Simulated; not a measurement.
# SiF2 (triplet): inputs that go wrong at a displaced geometry (v1)

3 inputs are run for SiF2 (triplet) as typed; the log has to tell whether the result can be used and what must change.

Method: the settings change from run to run; program: unnamed code, Gaussian basis.

37 further runs of the same task are left out: 9 for a known fault of the program, 11 that didn't finish, 17 set aside as unsound or not needed. Runs told in other sessions of the task aren't counted.

## 1. The geometry

The geometry is a PBE0/def2-TZVP stationary point (not a proven minimum) with its atoms shifted at random (size 0.040 Å).

3 atoms, charge 0, spin multiplicity 3.

Atoms are counted from 1 here; the program's logs count them from 0.

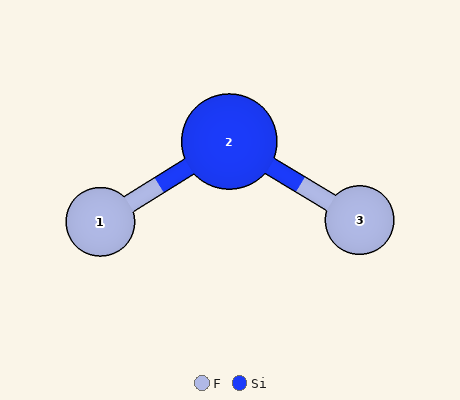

The structure; fluorine light blue, silicon blue; atoms are numbered from 1 in the order of the file.

## 2. Attempt 1

Input file in.yaml:

```yaml
crystal:
  periodic: [false, false, false]
  atoms:
    - {symbol: F, position_ang: [-0.013196, -0.376830, 1.357705]}
    - {symbol: Si, position_ang: [-0.014029, 0.480612, 0.009045]}
    - {symbol: F, position_ang: [0.033935, -0.333662, -1.371076]}
basis:
  gaussian: {orbitals: cc-pVDZ}
magnetization: {spin_polarized: false, initial_magnetization: 2}
hamiltonian: {pseudopotentials: {relativity: scalar}}
correlation: {method: mp2, frozen_orbitals: {F: 20}}
output: {forces: true}
```

On the command line:

```console
$ dft run in.yaml --threads 1 --pin off --events-out ev --progress --plain --max-ram 2393MiB
```

The program printed:

```text
Functional definition: HF
  name "HF"
  cite "Fock, Z. Phys. 61, 126 (1930) doi:10.1007/BF01340294"
  parent pbe
  exchange = exact_x
  correlation = 0
Error: "frozen_orbitals" has no count for Si
```

It took 0.03 s on 1 thread of Arm Neoverse V1, shared host.

Diagnosis: The run was refused. The frozen-orbital counts are incomplete or too large. To mend it, leave frozen_orbitals out, or give each element a count that its core has.

## 3. Attempt 2

Input file in.yaml:

```yaml
crystal:
  periodic: [false, false, false]
  atoms:
    - {symbol: F, position_ang: [-0.013196, -0.376830, 1.357705]}
    - {symbol: Si, position_ang: [-0.014029, 0.480612, 0.009045]}
    - {symbol: F, position_ang: [0.033935, -0.333662, -1.371076]}
basis:
  gaussian: {orbitals: cc-pVDZ, fitting: {mean_field: def2-universal-jkfit}}
magnetization: {spin_polarized: false, initial_magnetization: 2}
correlation: {method: CCSDT(Q), electrons: outside_noble_gas}
accuracy: high
```

Same command.

The program printed:

```text
Error: YAML parse error: error: line 10 column 23: unknown variant `CCSDT(Q)`, expected one of mp2, rpa, ccsd, ccsd_t, bccd, bccd_t, ccsdt, ccsdt_q, ccsdt_q_b, ccsdtq, fci, sc_nevpt2, fic_nevpt4_sd, fic_mrcisd_q, fic_mrcisd_q_relaxed
  --> <input>:10:23
   |
 8 |   gaussian: {orbitals: cc-pVDZ, fitting: {mean_field: def2-universal-jkfit}}
 9 | magnetization: {spin_polarized: false, initial_magnetization: 2}
10 | correlation: {method: CCSDT(Q), electrons: outside_noble_gas}
   |                       ^ unknown variant `CCSDT(Q)`, expected one of mp2, rpa, ccsd, ccsd_t, bccd, bccd_t, ccsdt, ccsdt_q, ccsdt_q_b, ccsdtq, fci, sc_nevpt2, fic_nevpt4_sd, fic_mrcisd_q, fic_mrcisd_q_relaxed
11 | accuracy: high
   |
```

It took 0.03 s on 1 thread of Arm Neoverse V1, shared host.

**Diagnosis.** The run was refused. The method's name isn't one that the program knows. Cure: name one from the list in the message.

## 4. Attempt 3

Input file in.yaml:

```yaml
crystal:
  periodic: [false, false, false]
  atoms:
    - {symbol: F, position_ang: [-0.013196, -0.376830, 1.357705]}
    - {symbol: Si, position_ang: [-0.014029, 0.480612, 0.009045]}
    - {symbol: F, position_ang: [0.033935, -0.333662, -1.371076]}
basis:
  gaussian: {orbitals: cc-pVDZ}
magnetization: {spin_polarized: true, initial_magnetization: 10}
correlation: {method: mp2, electrons: all}
output: {forces: true}
```

The command is unchanged.

The program printed:

```text
Functional definition: HF
  name "HF"
  cite "Fock, Z. Phys. 61, 126 (1930) doi:10.1007/BF01340294"
  parent pbe
  exchange = exact_x
  correlation = 0
443 factors; integrals over basis functions are off by at most 5.8e-4 eV
mean field evaluation 1: about -13192.1073 eV, gradient 5.9e1 eV
mean field evaluation 2: about -13193.7589 eV, gradient 5.9e1 eV
mean field evaluation 4: about -13212.4324 eV, gradient 5.0e0 eV
mean field evaluation 8: about -13212.9081 eV, gradient 7.6e-1 eV
mean field evaluation 16: about -13212.9487 eV, gradient 1.8e-6 eV
mean field evaluation 32: about -13212.6286 eV, gradient 1.2e-6 eV
mean field evaluation 64: about -13212.7154 eV, gradient 2.6e0 eV
mean field evaluation 96: about -13212.4379 eV, gradient 1.0e0 eV
mean field evaluation 128: about -13209.8390 eV, gradient 1.5e1 eV
mean field evaluation 160: about -13210.8768 eV, gradient 5.2e0 eV
mean field evaluation 192: about -13212.9487 eV, gradient 1.7e-5 eV
a density is far from that of the atoms, so the factors are made again for it
484 factors; integrals over basis functions are off by at most 1.9e-4 eV
mean field evaluation 224: about -13212.9497 eV, gradient 1.0e-3 eV
mean field evaluation 256: about -13212.6295 eV, gradient 1.2e-2 eV
mean field evaluation 288: about -13212.7553 eV, gradient 2.9e0 eV
mean field evaluation 320: about -13194.8327 eV, gradient 5.8e1 eV
mean field evaluation 352: about -13211.4395 eV, gradient 2.1e0 eV
mean field evaluation 384: about -13212.9496 eV, gradient 2.0e-2 eV
mean field -13212.94966734 eV, -485.5669442158 hartree, gradient 3.0e-6 eV, S^2 30.009249; 14 other end points of the search recorded, 0 dependent functions left out
reference -13212.94966734 eV, -485.5669442158 hartree; 21, 11 occupied and 25, 35 virtual orbitals, 484 factors
second order -6.40285750 eV of doubles, -0.00000000 eV of singles
the calculation of the forces begins
Total energy: -13219.35252485 eV, -485.8022448891 hartree
Atom 0 at    -0.013196    -0.376830     1.357705 Å, force    -0.014097   -10.076925    17.197248 eV/Å
Atom 1 at    -0.014029     0.480612     0.009045 Å, force    -0.561717    19.425376     0.066335 eV/Å
Atom 2 at     0.033935    -0.333662    -1.371076 Å, force     0.575814    -9.348451   -17.263583 eV/Å
Dipole moment:     0.033613    -1.153476    -0.018521 e Å
```

Wall time 6.5 s (1 thread of Arm Neoverse V1, shared host).

What is wrong: The run converged, which proves nothing about the input. Far too many unpaired electrons are asked for. Its energy belongs to the state of multiplicity 11, not to the triplet that was meant. To mend it, set initial_magnetization to that of the wanted state.

## 5. Summary

| attempt | level | ended | cause | time |
| --- | --- | --- | --- | --- |
| 1 | MP2 on ROHF/cc-pVDZ | refused | the frozen-orbital counts are incomplete or too large | 0.03 s |
| 2 | 'CCSDT(Q)'/cc-pVDZ | refused | the method's name isn't one that the program knows | 0.03 s |
| 3 | MP2 on UHF/cc-pVDZ | converged | far too many unpaired electrons are asked for | 6.5 s |

2 refused, 1 converged. The input that converges on a wrong geometry or spin is the dangerous one: no error points at it, so geometry and ⟨S²⟩ have to be checked.
